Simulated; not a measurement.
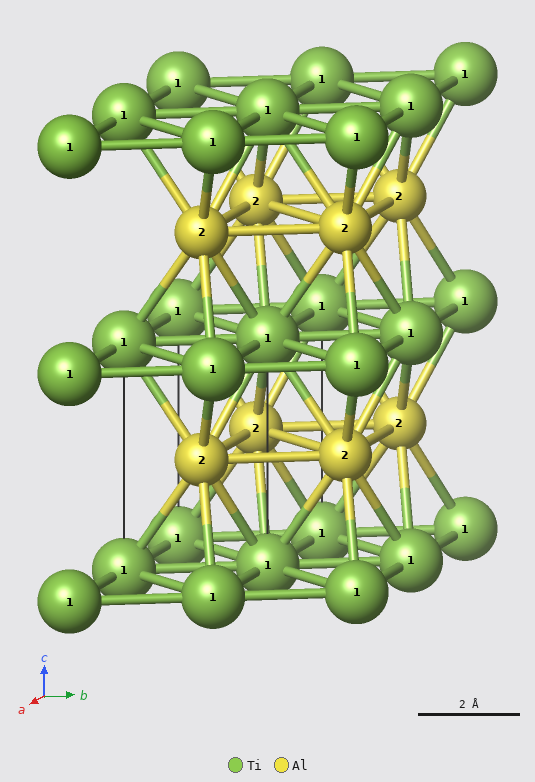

Figure 1. The structure (ball-and-stick view of the cell of the calculation, repeated 2 × 2 × 2, seen slightly off an axis; atoms are numbered from 1 in the order of the input). An atom can appear more than once, as a periodic image. Near neighbours in the periodic cell (some may lie outside the picture): Ti has 6 Al at 2.78 to 2.91 Å and 6 Ti at 2.87 Å; Al has 6 Al at 2.87 Å and 6 Ti at 2.78 to 2.91 Å.

Single-point calculation of TiAl

System: TiAl (P3m1, 2 atoms in the cell).
Method: DFT r2SCAN, scalar-relativistic, plane waves, PAW, no spin polarisation.

The structure derives from a Materials Project entry. It belongs to a series of runs on one base structure; here: mode 6 (349.7 1/cm) frozen in, largest displacement +0.050 A. Figures and captions count atoms from 1; the log counts them from 0 in places.

What the program printed
```
Engine: dft, x86_64-unknown-linux-gnu
Pseudopotentials: kind: paw
Pseudopotential: Ti, paw, valence charge 12, recommended cutoff 500 eV (meta_gga), Ti.paw
Pseudopotential: Al, paw, valence charge 3, recommended cutoff 500 eV (meta_gga), Al.paw
Functional definition: r2SCAN
  parameter k0 = 0.174
  parameter k1 = 0.065
  parameter a1 = 4.9479
  exchange = r2scan_x(k0 = k0, k1 = k1, a1 = a1)
  correlation = r2scan_c
Crystal: 2 atoms, lattice volume = 33.023 Å³
Basis set: ecut = 500 eV, 833 PW (Γ), exchange–correlation on 96×96×144 points (64 copies of the dense FFT grid, shifted against one another)
Bands: 12, of which v1, the nominal top of the filled ones, is band 8 counted from 1 (7 counted from 0)
Symmetry: 6 space group operations
Space group: P3m1 (ITA 156), of the structure as read, at distance tolerance 3.2e-5 Å
k-points: 776 of 8064 (time reversal used)
Non-local potential: Ti, projectors of the file, l = 0: 3, l = 1: 2, l = 2: 3, l = 3: 1
Non-local potential: Al, projectors of the file, l = 0: 2, l = 1: 2, l = 2: 1
PAW form: soft (Blöchl's): semilocal exchange-correlation on the pseudo side does not see the compensation charge
PAW frozen core: Ti, regenerated for the run's functional (the file was generated under x = pbe(κ = 0.804, μ = 0.2195149727645171), c = pbe(β = 0.06672455060314922))
PAW frozen core: Al, regenerated for the run's functional (the file was generated under x = pbe(κ = 0.804, μ = 0.2195149727645171), c = pbe(β = 0.06672455060314922))
PAW one-centre angular grid: Ti, 590 points (default); XC on 160 Gauss nodes
PAW one-centre angular grid: Al, 302 points (default); XC on 160 Gauss nodes
Initial density: superposition of atomic densities (neutral atoms: chi_scale 0, normalization atom), corrected by the library's trained network
Initial wavefunctions: pseudopotential atomic-orbital guess
Functional: x = r2scan, c = r2scan; τ floored in thin density (d = 2e-4 eV/Å³)
SCF iter   1: F=—  HF=-3045.307401 eV  |F-HF|=—  |Δ(HF+E_count)|=         —  Δρ=1.77e-2  dr2=1.47e-1  dr2_τ=1.43e-2  ethr=1.77e-3  ⟨swp⟩=5.0  Hψ=47033  notcnv=0
preconditioner: auto → none  [metal: Δε(μ)=0.001 eV  Ē_g=5.624 eV  σ=0.150 eV  W_gap=0.00  n_scr=2 (ndim 8)  ℏωp=17.1 eV  f_vac=0.000  D(μ)=2.31/eV (n_scr^D=22)  sad-step TF]
SCF iter   2: F=—  HF=-3045.316110 eV  |F-HF|=—  |Δ(HF+E_count)|=   8.71e-3  Δρ=3.78e-3  dr2=3.24e-3  dr2_τ=1.78e-3  ethr=9.81e-4  ⟨swp⟩=3.0  Hψ=23246  notcnv=0  defer=137
SCF iter   3: F=—  HF=-3045.316885 eV  |F-HF|=—  |Δ(HF+E_count)|=   7.75e-4  Δρ=1.93e-3  dr2=6.75e-4  dr2_τ=1.04e-4  ethr=2.16e-5  ⟨swp⟩=2.0  Hψ=13252  notcnv=0  defer=137
SCF iter   4: F=—  HF=-3045.317433 eV  |F-HF|=—  |Δ(HF+E_count)|=   5.49e-4  Δρ=3.49e-4  dr2=8.90e-5  dr2_τ=2.56e-6  ethr=4.50e-6  ⟨swp⟩=2.7  Hψ=14807  notcnv=0  defer=137
SCF iter   5: F=—  HF=-3045.317423 eV  |F-HF|=—  |Δ(HF+E_count)|=   9.84e-6  Δρ=1.46e-4  dr2=1.16e-5  dr2_τ=5.43e-7  ethr=5.94e-7  ⟨swp⟩=2.0  Hψ=11931  notcnv=0  defer=137
SCF iter   6: F=—  HF=-3045.317423 eV  |F-HF|=—  |Δ(HF+E_count)|=   6.68e-7  Δρ=3.47e-5  dr2=3.95e-7  dr2_τ=4.24e-8  ethr=7.73e-8  ⟨swp⟩=2.1  Hψ=11313  notcnv=0  defer=137
SCF iter   7: F=-3045.317423 eV  HF=-3045.317423 eV  |F-HF|=3.46e-8  |Δ(HF+E_count)|=   5.17e-8  Δρ=8.41e-6  dr2=4.91e-8  dr2_τ=1.03e-9  ethr=6.67e-10  ⟨swp⟩=8.5  Hψ=57392  notcnv=0
SCF 1 converged in 7 iterations: F = -3045.317423 eV  dr2 = 4.91e-8
  greatest PAW one-centre occupation: 1.001 electrons in one spin orbital (limit 2), on the Ti atom at site 0 (counted from 0), in its partial waves of l = 1
```

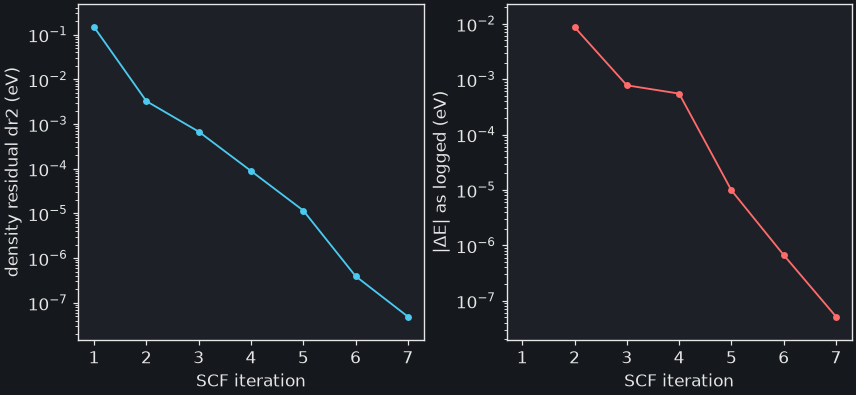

Figure 2. Convergence of the self-consistent field: density residual dr2 and size of the energy change against the SCF iteration. The residual falls at every step.

```
SCF converged after 7 iterations
Free energy (F): -3045.317423 eV
Harris-Foulkes:  -3045.317423 eV  (|F-HF|=3.46e-8)
Internal energy: -3045.290204 eV  (E = F + TS)
E sigma→0 (E₀):  -3045.303813 eV
Entropy (-TS):   -0.027219 eV (-13.609 meV/atom)
Fermi energy:    10.522974 eV
--- Per-component energies (eV) ---
  E_band       = -182.411114
  E_kinetic    = 296.030947
  E_local      = -1144.763935  (includes V_loc(G=0)·N_el)
  E_nonlocal   = 17.169824
  E_hartree    = 493.374666
  E_xc         = -129.920667
  E_vxc        = -164.295429  (∫ρ·V_xc dr)
  E_paw        = -1530.003160  (= ΣΔE_a)
  E_vpaw       = -183.639547  (= ΣTr[D̂ρ^β])
  E_aug_tail   = 0.000089  (compensation charges beyond the density's cutoff)
  E_vtau       = 10.330757  (kinetic-family band-sum trace: ∫τ·v_τ [+ j·A + Jᵃ·Aᵃ] dr)
  E_ewald      = -1046.864404
  E_core_change = -0.313565  (= ΣΔE_core)
  E_smearing   = -0.027219  (= −TS)
  E_closure    = 0.000000  (closes the sum)
  Σ components = -3045.317423   (vs F -3045.317423, Δ=0.00e0)
--- Forces (eV/Å), atoms counted from 1 ---
  atom   1  Ti     0.00000000     0.00000000     0.60932472
  atom   2  Al    -0.00000000     0.00000000    -0.60938152
  max |Σ_I F_I| component: 5.68e-5 eV/Å
--- Stress (GPa, compression-positive) ---
        0.278785       0.000000      -0.000000
        0.000000       0.278785       0.000000
       -0.000000       0.000000       0.402348
  P = ⅓ Tr σ = 0.3200 GPa (3.200 kbar)
--- Band table (eV; the first three rows and the last of 776) ---
  k-point 0: bands = ["-48.3404", "-23.6052", "-23.1768", "-23.1768", "1.0438", "8.1000", "8.5448", "11.9505", "11.9505", "13.5733", "13.5733", "14.9037"]
  k-point 1: bands = ["-48.3404", "-23.6054", "-23.1768", "-23.1768", "1.0785", "7.6846", "8.8919", "11.9512", "11.9512", "13.5690", "13.5690", "15.0140"]
  k-point 2: bands = ["-48.3404", "-23.6062", "-23.1768", "-23.1768", "1.1803", "7.0746", "9.3063", "11.9532", "11.9532", "13.5570", "13.5570", "15.3335"]
  k-point 775: bands = ["-48.2284", "-23.5965", "-23.5914", "-23.4966", "8.3471", "8.5774", "9.7397", "9.7947", "10.4983", "11.9378", "14.1571", "15.5403"]
```

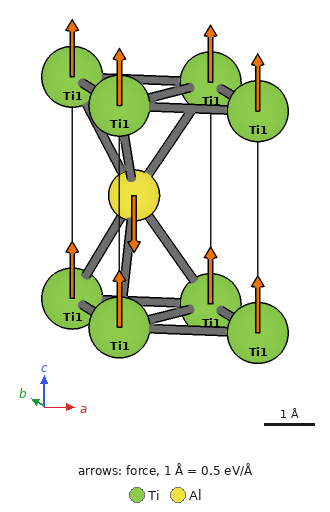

Figure 3. Forces on the atoms as orange arrows (ball-and-stick view of the cell of the calculation, seen slightly off an axis; atoms are numbered from 1 in the order of the input). The largest act on Al2 (0.61 eV/Å); Ti1 (0.61 eV/Å). The geometry is not a stationary point of this energy.

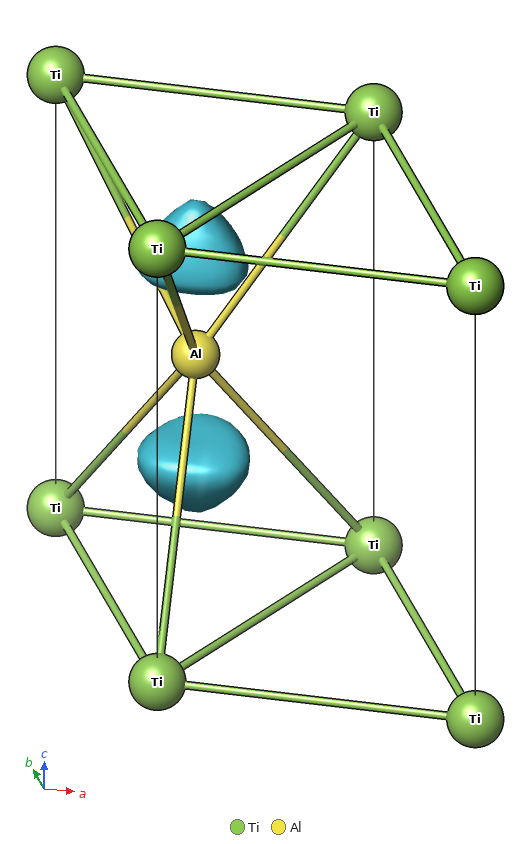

Figure 4. Isosurface of the electron localisation function at 0.75 (cyan), seen at an oblique angle. Core shells and regions of very low density are left out. Sticks mark near contacts. The outline is the cell set on symmetry axes. Values along the shortest contacts: Ti–Al (2.78 Å): the ELF is about 0.40 at the midpoint, which marks nearly free electrons, as in a simple metal. Ti–Ti (2.87 Å): the ELF is about 0.30 at the midpoint; no localised pair between them. Core electrons are frozen (PAW), so the fields are smoothed inside the atomic spheres.

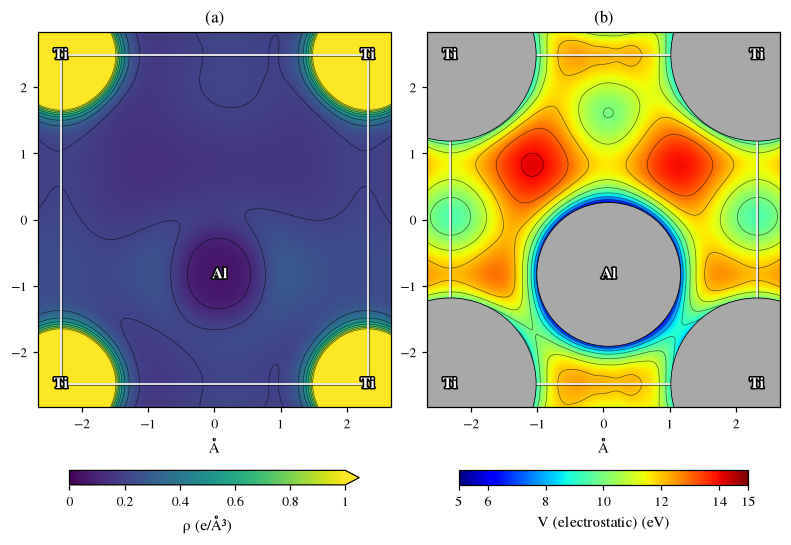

Figure 5. (a) valence electron density; (b) electrostatic potential (local pseudopotential plus Hartree) felt by an electron on the (110) plane of the conventional cell. Grey discs, where drawn, cover atomic cores. Ti–Al (2.78 Å): ρ at the midpoint is about 0.22 e/Å³. Ti–Al (2.91 Å): ρ at the midpoint is about 0.19 e/Å³. Away from the nuclei the density in this plane falls to 0.14 e/Å³ at its lowest. Outside the cores the potential energy rises away from the atoms and is highest about 2.0 Å from the nearest atoms; outside the discs it spans about 8 eV, and its zero is arbitrary.

This output came from the following input.

The input
```yaml
crystal:
  lattice:
    - [2.8685970537, 0.0, 0.0]
    - [-1.4342985268, 2.4842779217, 0.0]
    - [0.0, 0.0, 4.6338675686]
  atoms:
    - { symbol: Ti, position: [0.0, 0.0, -0.0060821466] }
    - { symbol: Al, position: [0.3333333333, 0.6666666667, 0.5107901228] }
basis:
  ecutwfc: 500
kpoints:
  mp_grid: { grid: [24, 24, 14] }
hamiltonian:
  xc: r2scan
scf:
  occupations: { method: gaussian, width: 0.15 }
output:
  forces: true
  stress: true
  eigenvalues: true
  write_density: true
  write_potential: true
  elf: true
  volumetric_format: npy
```

Launched with:
```bash
dft run input.yaml --threads 2 --pin off --max-ram 5120MiB --backend cpu --events-out ev --progress --plain --runs-dir out
```

Results in brief

| quantity | value |
| --- | --- |
| outcome | converged |
| space group (tolerance 0.01 Å) | P3m1 (156) |
| electrons treated | 15 |
| free energy | −3045.3174 eV |
| Fermi energy | 10.523 eV |
| gap on the k-point mesh | none (metallic) |
| pressure | 0.32 GPa |
| largest force (length of the vector) | 0.609 eV/Å |
| hardware | 2 threads of Intel Xeon @ 2.50GHz (Skylake/Cascade Lake), 32 GiB of memory available, shared host |
| wall time | 34 s (CPU time 68 s) |
| peak memory | 0.87 GiB |
